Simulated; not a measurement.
## Run report: LaAl3Cu, single-point calculation

System: LaAl3Cu (5 atoms in the cell).
Method: DFT PBEsol, scalar-relativistic, plane waves, PAW, no spin polarisation.

The structure derives from a Materials Project entry. Figures and captions count atoms from 1; the log counts them from 0 in places.

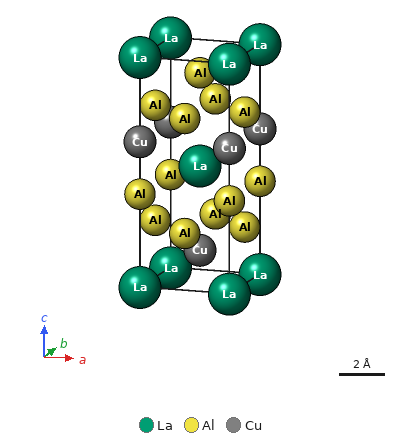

Figure 1. The input geometry (spheres-only view of the cell 2 times as large as that of the calculation, set on its symmetry axes, seen slightly off an axis). An atom can appear more than once, as a periodic image.

Input
```yaml
crystal:
  lattice:
    - [0.0, -4.2798539, 0.0]
    - [4.2798539, 0.0, 0.0]
    - [-2.13992695, 2.13992695, 5.33419121]
  atoms:
    - { symbol: La, position: [0.9971919, 0.9971919, 0.9943838] }
    - { symbol: Al, position: [0.40288863, 0.40288863, 0.80577726] }
    - { symbol: Al, position: [0.24654845, 0.74654845, 0.4930969] }
    - { symbol: Al, position: [0.74654845, 0.24654845, 0.4930969] }
    - { symbol: Cu, position: [0.63082357, 0.63082357, 0.26164714] }
basis:
  ecutwfc: 420
  fft_grid_basis: typed
kpoints:
  mp_grid: { grid: [8, 8, 8] }
hamiltonian:
  xc: pbesol
  pseudopotentials: { kind: paw }
scf:
  occupations: { method: gaussian, width: 0.05 }
output:
  forces: true
  stress: true
  eigenvalues: true
  bader: true
  write_density: true
  volumetric_format: npy
```

Run as:
```bash
dft run input.yaml --threads 2 --pin off --max-ram 4096MiB --backend cpu --events-out ev --progress --plain --runs-dir out
```

The program's output
```
Engine: dft, aarch64-unknown-linux-gnu
Pseudopotentials: kind: paw
Pseudopotential: La, paw, valence charge 11, recommended cutoff 420 eV (normal), La.paw
Pseudopotential: Al, paw, valence charge 3, recommended cutoff 420 eV (normal), Al.paw
Pseudopotential: Cu, paw, valence charge 19, recommended cutoff 420 eV (normal), Cu.paw
Functional definition: PBEsol
  exchange = pbesol_x
  correlation = pbesol_c
Crystal: 5 atoms, lattice volume = 97.707 Å³
Basis set: ecut = 420 eV, 1897 PW (Γ), exchange–correlation on 60×60×90 points (8 copies of the dense FFT grid, shifted against one another)
Bands: 25, of which v1, the nominal top of the filled ones, is band 20 counted from 1 (19 counted from 0)
Symmetry: 8 space group operations
Space group: I4mm (ITA 107), of the structure as read, at distance tolerance 4.6e-5 Å
k-points: 59 of 512 (time reversal used)
Non-local potential: La, projectors of the file, l = 0: 3, l = 1: 2, l = 2: 2, l = 3: 3
Non-local potential: Al, projectors of the file, l = 0: 2, l = 1: 2, l = 2: 1
Non-local potential: Cu, projectors of the file, l = 0: 3, l = 1: 2, l = 2: 3, l = 3: 1
PAW form: soft (Blöchl's): semilocal exchange-correlation on the pseudo side does not see the compensation charge
PAW frozen core: La, regenerated for the run's functional, and the local potential with it (the file was generated under x = pbe(κ = 0.804, μ = 0.2195149727645171), c = pbe(β = 0.06672455060314922))
PAW frozen core: Al, regenerated for the run's functional, and the local potential with it (the file was generated under x = pbe(κ = 0.804, μ = 0.2195149727645171), c = pbe(β = 0.06672455060314922))
PAW frozen core: Cu, regenerated for the run's functional, and the local potential with it (the file was generated under x = pbe(κ = 0.804, μ = 0.2195149727645171), c = pbe(β = 0.06672455060314922))
PAW one-centre angular grid: La, 590 points (default); XC on 64 Gauss nodes
PAW one-centre angular grid: Al, 110 points (default); XC on 64 Gauss nodes
PAW one-centre angular grid: Cu, 590 points (default); XC on 64 Gauss nodes
Initial density: superposition of atomic densities (neutral atoms: chi_scale 0, normalization atom), corrected by the library's trained network
Initial wavefunctions: pseudopotential atomic-orbital guess
Functional: x = pbesol(κ = 0.804, μ = 0.12345679012345678), c = pbesol(β = 0.046)
SCF iter   1: F=—  HF=-14326.048242 eV  |F-HF|=—  |Δ(HF+E_count)|=         —  Δρ=5.53e-3  dr2=3.63e-2  ethr=1.77e-3  ⟨swp⟩=6.1  Hψ=6898  notcnv=0
preconditioner: auto → Kerker (q_TF=auto, 2.341 Å⁻¹)  [metal: Δε(μ)=0.037 eV  Ē_g=7.678 eV  σ=0.050 eV  W_gap=0.39  n_scr=22 (ndim 8)  ℏωp=20.2 eV  f_vac=0.000  D(μ)=1.26/eV (n_scr^D=2)]
SCF iter   2: F=—  HF=-14326.046778 eV  |F-HF|=—  |Δ(HF+E_count)|=   1.46e-3  Δρ=6.25e-3  dr2=3.62e-2  ethr=9.31e-5  ⟨swp⟩=2.4  Hψ=2981  notcnv=0  defer=80
SCF iter   3: F=—  HF=-14326.041626 eV  |F-HF|=—  |Δ(HF+E_count)|=   5.15e-3  Δρ=2.36e-3  dr2=7.96e-3  ethr=9.29e-5  ⟨swp⟩=2.0  Hψ=2145  notcnv=0  defer=80
SCF iter   4: F=—  HF=-14326.039662 eV  |F-HF|=—  |Δ(HF+E_count)|=   1.96e-3  Δρ=4.38e-4  dr2=4.62e-4  ethr=2.04e-5  ⟨swp⟩=2.0  Hψ=2028  notcnv=0  defer=80
SCF iter   5: F=—  HF=-14326.039549 eV  |F-HF|=—  |Δ(HF+E_count)|=   1.12e-4  Δρ=1.95e-4  dr2=3.49e-5  ethr=1.18e-6  ⟨swp⟩=2.0  Hψ=2112  notcnv=0  defer=80
SCF iter   6: F=—  HF=-14326.039534 eV  |F-HF|=—  |Δ(HF+E_count)|=   1.57e-5  Δρ=1.84e-5  dr2=3.75e-7  ethr=8.95e-8  ⟨swp⟩=2.0  Hψ=2392  notcnv=0  defer=77
SCF iter   7: F=—  HF=-14326.039534 eV  |F-HF|=—  |Δ(HF+E_count)|=   3.38e-8  Δρ=2.18e-5  dr2=3.12e-7  ethr=2.56e-10  ⟨swp⟩=9.8  Hψ=7449  notcnv=0
SCF iter   8: F=-14326.039534 eV  HF=-14326.039534 eV  |F-HF|=2.35e-9  |Δ(HF+E_count)|=   4.35e-8  Δρ=8.63e-7  dr2=9.36e-10  ethr=2.56e-10  ⟨swp⟩=3.0  Hψ=5696  notcnv=0
SCF 1 converged in 8 iterations: F = -14326.039534 eV  dr2 = 9.36e-10
  greatest PAW one-centre occupation: 1.000 electrons in one spin orbital (limit 2), on the Cu atom at site 4 (counted from 0), in its partial waves of l = 0
```

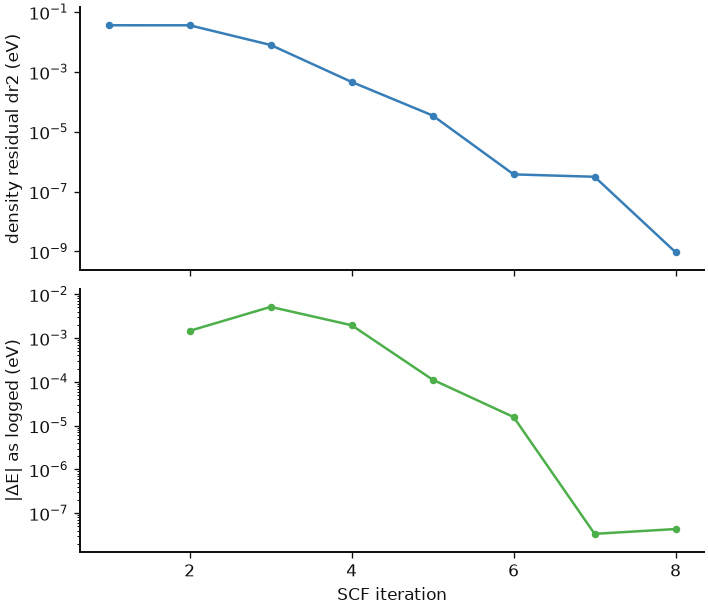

Figure 2. Convergence of the self-consistent field: density residual dr2 and size of the energy change against the SCF iteration. The residual falls at every step.

```
SCF converged after 8 iterations
Free energy (F): -14326.039534 eV
Harris-Foulkes:  -14326.039534 eV  (|F-HF|=2.35e-9)
Internal energy: -14326.037975 eV  (E = F + TS)
E sigma→0 (E₀):  -14326.038754 eV
Entropy (-TS):   -0.001558 eV (-0.312 meV/atom)
Fermi energy:    9.708215 eV
--- Per-component energies (eV) ---
  E_band       = -506.864020
  E_kinetic    = 560.131035
  E_local      = -6650.362621  (includes V_loc(G=0)·N_el)
  E_nonlocal   = 514.527981
  E_hartree    = 2968.818261
  E_xc         = -346.005298
  E_vxc        = -350.645588  (∫ρ·V_xc dr)
  E_paw        = -8315.276100  (= ΣΔE_a)
  E_vpaw       = -518.151951  (= ΣTr[D̂ρ^β])
  E_aug_tail   = 0.000245  (compensation charges beyond the density's cutoff)
  E_ewald      = -3058.304608
  E_core_change = 0.433129  (= ΣΔE_core)
  E_smearing   = -0.001558  (= −TS)
  E_closure    = -0.000000  (closes the sum)
  Σ components = -14326.039534   (vs F -14326.039534, Δ=0.00e0)
--- Forces (eV/Å), atoms counted from 1 ---
  atom   1  La     0.00000000     0.00000000     0.00986724
  atom   2  Al    -0.00000000    -0.00000000     0.13876847
  atom   3  Al    -0.00000000     0.00000000    -0.05432198
  atom   4  Al     0.00000000     0.00000000    -0.05432198
  atom   5  Cu     0.00000000     0.00000000    -0.03999559
  max |Σ_I F_I| component: 3.83e-6 eV/Å
--- Stress (GPa, compression-positive) ---
       -1.583589       0.000000      -0.000000
        0.000000      -1.583589       0.000000
       -0.000000       0.000000      -1.501088
  P = ⅓ Tr σ = -1.5561 GPa (-15.561 kbar)
--- Band table (eV; the first three rows and the last of 59) ---
  k-point 0: bands = ["-103.1481", "-60.6769", "-60.6433", "-60.6433", "-22.5137", "-6.3655", "-6.1382", "-6.1382", "0.8194", "5.4631", "5.7836", "6.0594", "6.0594", "6.4029", "6.4715", "6.9156", "8.2749", "8.2749", "8.7427", "10.3640", "11.0766", "11.0766", "11.5295", "12.0128", "12.0128"]
  k-point 1: bands = ["-103.1481", "-60.6769", "-60.6433", "-60.6433", "-22.5136", "-6.3744", "-6.1386", "-6.1386", "0.9153", "5.1130", "5.7676", "6.0700", "6.0700", "6.2190", "6.4039", "7.6099", "8.3071", "8.3071", "8.7038", "10.5232", "11.0784", "11.0784", "11.2189", "11.9963", "11.9963"]
  k-point 2: bands = ["-103.1481", "-60.6769", "-60.6433", "-60.6433", "-22.5134", "-6.3959", "-6.1397", "-6.1397", "1.1786", "4.4402", "5.7297", "6.0951", "6.0951", "6.1009", "6.4064", "8.3958", "8.3958", "8.6289", "8.6699", "10.6634", "10.9197", "11.0524", "11.0524", "11.9427", "11.9427"]
  k-point 58: bands = ["-103.1481", "-60.6769", "-60.6433", "-60.6433", "-22.4838", "-6.3934", "-6.3934", "-6.2958", "3.8103", "4.5668", "4.5668", "5.0908", "6.3160", "6.4008", "6.4799", "6.6268", "6.6268", "7.8297", "8.4372", "8.4372", "10.4844", "11.8320", "11.8320", "12.1333", "12.1333"]
--- Bader charges: 5 sites ---
  site symbol  charge [e]  shift [e]
     0     La      1.2081     0.0000
     1     Al     -0.2137     0.0032
     2     Al      0.4984     0.0043
     3     Al      0.4984     0.0043
     4     Cu     -1.9912     0.0053
  estimated error of the sums over rays = 1.1e-3 e
```

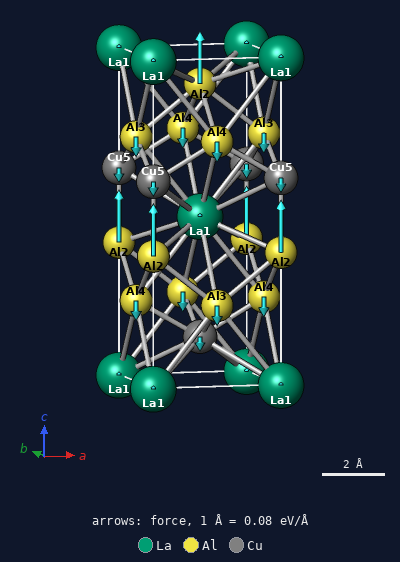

Figure 3. Forces on the atoms as teal arrows (ball-and-stick view of the cell 2 times as large as that of the calculation, set on its symmetry axes, seen slightly off an axis; atoms are numbered from 1 in the order of the input). The largest act on Al2 (0.14 eV/Å); Al3, Al4 (0.05 eV/Å). The geometry is not a stationary point of this energy.

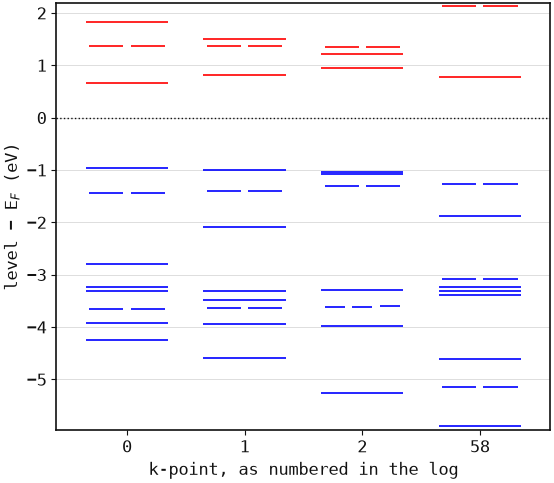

Figure 4. Kohn–Sham levels near the Fermi level (dotted) at the few k-points that the log prints; levels within 0.02 eV of each other stand side by side. The system is metallic on the full mesh.

Results in brief

```json
{"quantity": "outcome", "value": "converged"}
{"quantity": "space group (tolerance 0.01 Å)", "value": "I4mm (107)"}
{"quantity": "electrons treated", "value": "39"}
{"quantity": "free energy", "value": "−14326.0395 eV"}
{"quantity": "Fermi energy", "value": "9.708 eV"}
{"quantity": "gap on the k-point mesh", "value": "none (metallic)"}
{"quantity": "pressure", "value": "−1.56 GPa"}
{"quantity": "largest force (length of the vector)", "value": "0.139 eV/Å"}
{"quantity": "hardware", "value": "2 threads of Arm Neoverse N1, 98 GiB of memory available, shared host"}
{"quantity": "wall time", "value": "63 s (CPU time 2 min)"}
{"quantity": "peak memory", "value": "0.41 GiB"}
```
